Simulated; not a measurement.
**Single-point calculation, with input and output: TiO2**

The run: single-point calculation of TiO2 (6 atoms in the cell). Method and program: DFT PBE, scalar-relativistic, plane waves, PAW, no spin polarisation.

The structure derives from a Materials Project entry. Figures and captions count atoms from 1; the log counts them from 0 in places.

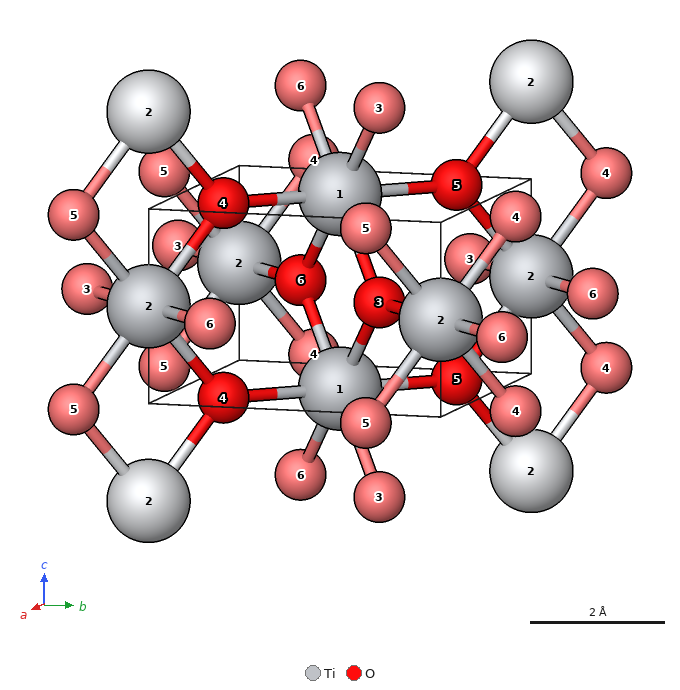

The structure as given in the input (ball-and-stick view of the cell of the calculation, seen slightly off an axis; neighbours outside the cell are drawn fainter; atoms are numbered from 1 in the order of the input). Near neighbours in the crystal (not all of them lie inside the picture): Ti has 6 O at 1.95 to 1.98 Å; O has 3 Ti at 1.95 to 1.98 Å.

The input
```yaml
crystal:
  lattice:
    - [4.59983732, 0.0, 0.0]
    - [0.0, 4.59983732, 0.0]
    - [0.0, 0.0, 2.95921356]
  atoms:
    - { symbol: Ti, position: [0.5, 0.5, 0.0] }
    - { symbol: Ti, position: [0.0, 0.0, 0.5] }
    - { symbol: O, position: [0.69567868, 0.69567868, 0.5] }
    - { symbol: O, position: [0.80432132, 0.19567868, 0.0] }
    - { symbol: O, position: [0.19567868, 0.80432132, 0.0] }
    - { symbol: O, position: [0.30432132, 0.30432132, 0.5] }
basis:
  ecutwfc: 420
kpoints:
  mp_grid: { grid: [4, 4, 6] }
hamiltonian:
  xc: pbe
scf:
  occupations: { method: gaussian, width: 0.1 }
output:
  forces: true
  stress: true
  eigenvalues: true
```

Machine: 8 threads of Intel Xeon (Granite Rapids), 32 GiB of memory available, shared host.

Command:
```bash
dft run input.yaml --threads 8 --pin off --max-ram 20480MiB --backend cpu --events-out ev --progress --plain --runs-dir out
```

Output
```
Engine: dft, x86_64-unknown-linux-gnu
Pseudopotentials: kind: paw
Pseudopotential: Ti, paw, valence charge 12, recommended cutoff 420 eV (normal), Ti.paw
Pseudopotential: O, paw, valence charge 6, recommended cutoff 420 eV (normal), O.paw
Functional definition: PBE
  parameter kappa = 0.804
  parameter beta = 0.06672455060314922
  exchange = pbe_x(kappa = kappa, mu = beta*pi^2/3)
  correlation = pbe_c(beta = beta)
Crystal: 6 atoms, lattice volume = 62.613 Å³
Basis set: ecut = 420 eV, 1217 PW (Γ), exchange–correlation on 64×64×40 points (8 copies of the dense FFT grid, shifted against one another)
Bands: 30, of which v1, the nominal top of the filled ones, is band 24 counted from 1 (23 counted from 0)
Symmetry: 16 space group operations
Space group: P42/mnm (ITA 136), of the structure as read, at distance tolerance 4.0e-5 Å
k-points: 24 of 96
Non-local potential: Ti, projectors of the file, l = 0: 3, l = 1: 2, l = 2: 3, l = 3: 1
Non-local potential: O, projectors of the file, l = 0: 2, l = 1: 2, l = 2: 1
PAW form: soft (Blöchl's): semilocal exchange-correlation on the pseudo side does not see the compensation charge
PAW one-centre angular grid: Ti, 590 points (default); XC on 64 Gauss nodes
PAW one-centre angular grid: O, 110 points (default); XC on 64 Gauss nodes
Initial density: superposition of atomic densities (neutral atoms: chi_scale 0, normalization atom), corrected by the library's trained network
Initial wavefunctions: pseudopotential atomic-orbital guess
Functional: x = pbe(κ = 0.804, μ = 0.2195149727645171), c = pbe(β = 0.06672455060314922)
SCF iter   1: F=—  HF=-7277.285868 eV  |F-HF|=—  |Δ(HF+E_count)|=         —  Δρ=2.11e-3  dr2=1.67e-3  ethr=1.77e-3  ⟨swp⟩=4.7  Hψ=2852  notcnv=0
preconditioner: auto → Resta (q_TF=auto, 2.610 Å⁻¹)  ε∞=9.0  [insulator: Δε(μ)=1.845 eV  Ē_g=9.400 eV  σ=0.100 eV  W_gap=1.00  n_scr=18 (ndim 8)  ℏωp=26.5 eV  f_vac=0.019  D(μ)=0.00/eV (n_scr^D=0)  ε∞_Penn≈9.0]
SCF iter   2: F=—  HF=-7277.286611 eV  |F-HF|=—  |Δ(HF+E_count)|=   7.43e-4  Δρ=1.27e-3  dr2=5.25e-4  ethr=3.47e-6  ⟨swp⟩=2.6  Hψ=1401  notcnv=0
SCF iter   3: F=—  HF=-7277.286868 eV  |F-HF|=—  |Δ(HF+E_count)|=   2.58e-4  Δρ=6.34e-4  dr2=1.50e-4  ethr=1.09e-6  ⟨swp⟩=2.2  Hψ=1053  notcnv=0
SCF iter   4: F=—  HF=-7277.287017 eV  |F-HF|=—  |Δ(HF+E_count)|=   1.48e-4  Δρ=1.20e-4  dr2=8.73e-6  ethr=3.13e-7  ⟨swp⟩=2.2  Hψ=1043  notcnv=0
SCF iter   5: F=—  HF=-7277.287024 eV  |F-HF|=—  |Δ(HF+E_count)|=   7.05e-6  Δρ=3.05e-5  dr2=5.41e-7  ethr=1.82e-8  ⟨swp⟩=2.0  Hψ=1007  notcnv=0
SCF iter   6: F=-7277.287024 eV  HF=-7277.287024 eV  |F-HF|=6.67e-8  |Δ(HF+E_count)|=   1.47e-7  Δρ=1.08e-5  dr2=7.46e-8  ethr=2.08e-10  ⟨swp⟩=7.2  Hψ=2920  notcnv=0
SCF 1 converged in 6 iterations: F = -7277.287024 eV  dr2 = 7.46e-8
  greatest PAW one-centre occupation: 0.999 electrons in one spin orbital (limit 2), on the Ti atom at site 1 (counted from 0), in its partial waves of l = 0
SCF converged after 6 iterations
Free energy (F): -7277.287024 eV
Harris-Foulkes:  -7277.287024 eV  (|F-HF|=6.67e-8)
Internal energy: -7277.287024 eV  (E = F + TS)
E sigma→0 (E₀):  -7277.287024 eV
Fermi energy:    10.032282 eV
--- Per-component energies (eV) ---
  E_band       = -392.967142
  E_kinetic    = 1246.812906
  E_local      = -3088.963975  (includes V_loc(G=0)·N_el)
  E_nonlocal   = 196.402448
  E_hartree    = 1176.205401
  E_xc         = -492.775909
  E_vxc        = -624.101832  (∫ρ·V_xc dr)
  E_paw        = -2721.882796  (= ΣΔE_a)
  E_vpaw       = -475.532022  (= ΣTr[D̂ρ^β])
  E_aug_tail   = 0.010118  (compensation charges beyond the density's cutoff)
  E_ewald      = -3593.095216
  E_smearing   = -0.000000  (= −TS)
  E_closure    = 0.000000  (closes the sum)
  Σ components = -7277.287024   (vs F -7277.287024, Δ=0.00e0)
--- Forces (eV/Å), atoms counted from 1 ---
  atom   1  Ti    -0.00000000     0.00000000    -0.00000000
  atom   2  Ti     0.00000000    -0.00000000     0.00000000
  atom   3  O     -0.00297574    -0.00297574     0.00000000
  atom   4  O      0.00297574    -0.00297574    -0.00000000
  atom   5  O     -0.00297574     0.00297574     0.00000000
  atom   6  O      0.00297574     0.00297574    -0.00000000
  max |Σ_I F_I| component: 3.47e-18 eV/Å
--- Stress (GPa, compression-positive) ---
        4.516056       0.000000       0.000000
        0.000000       4.516056       0.000000
        0.000000       0.000000       3.729792
  P = ⅓ Tr σ = 4.2540 GPa (42.540 kbar)
--- Band table (eV; the first three rows and the last of 24) ---
  k-point 0: bands = ["-47.7792", "-47.7623", "-24.0960", "-24.0960", "-23.9321", "-23.9321", "-23.8920", "-23.8577", "-9.0992", "-7.9323", "-7.2023", "-7.2023", "3.3450", "3.7614", "4.1950", "5.2923", "5.2923", "6.5509", "6.5509", "7.1207", "8.3957", "8.6476", "8.6476", "9.1001", "10.9645", "11.2521", "11.4966", "11.5947", "11.5947", "13.4788"]
  k-point 1: bands = ["-47.7680", "-47.7534", "-24.0665", "-24.0665", "-24.0042", "-23.9759", "-23.9272", "-23.9272", "-8.8211", "-7.7810", "-7.3307", "-7.3307", "3.7329", "4.0497", "4.5116", "5.0586", "5.0586", "6.3792", "7.0249", "7.0249", "7.4092", "8.1272", "8.1272", "8.9373", "11.3548", "11.4744", "11.5294", "11.9225", "11.9225", "13.4421"]
  k-point 2: bands = ["-47.7447", "-47.7363", "-24.2210", "-24.2062", "-24.0013", "-24.0013", "-23.9229", "-23.9229", "-8.1849", "-7.5857", "-7.5857", "-7.5451", "4.5286", "4.5880", "5.0855", "5.0855", "5.3389", "5.4139", "6.0211", "7.0615", "7.0615", "7.5331", "7.5331", "8.1164", "11.4520", "11.8156", "12.2381", "12.4990", "12.4990", "12.8424"]
  k-point 23: bands = ["-47.7303", "-47.7303", "-24.3215", "-24.3215", "-23.9567", "-23.9567", "-23.9362", "-23.9362", "-7.8039", "-7.8039", "-7.5276", "-7.5276", "4.3905", "4.3905", "4.5411", "4.5411", "5.5754", "5.5754", "6.3664", "6.3664", "7.8138", "7.8138", "8.4281", "8.4281", "11.6975", "11.6975", "12.3006", "12.3006", "12.3133", "12.3133"]
```

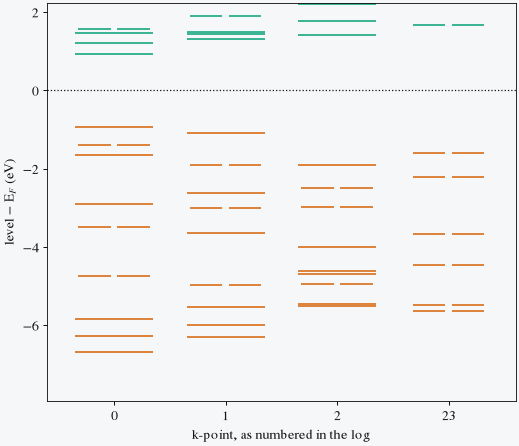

Kohn–Sham levels near the Fermi level (dotted) at the few k-points that the log prints; levels within 0.02 eV of each other stand side by side. Among these points the highest filled and lowest empty levels are 1.86 eV apart, which is the gap on the mesh.

Summary

| quantity | value |
| --- | --- |
| outcome | converged |
| space group (tolerance 0.01 Å) | P4₂/mnm (136) |
| electrons treated | 48 |
| free energy | −7277.2870 eV |
| Fermi energy | 10.032 eV |
| gap on the k-point mesh | 1.86 eV |
| pressure | 4.25 GPa |
| largest force (length of the vector) | 0.004 eV/Å |
| peak memory | 0.46 GiB |

Cost: the PBE single point behind this (6 atoms in its input) needed 0.29 s (wall time) on 8 threads of Intel Xeon 6975P-C (Granite Rapids). The machine was shared, so the time is rough. The program was a development build.
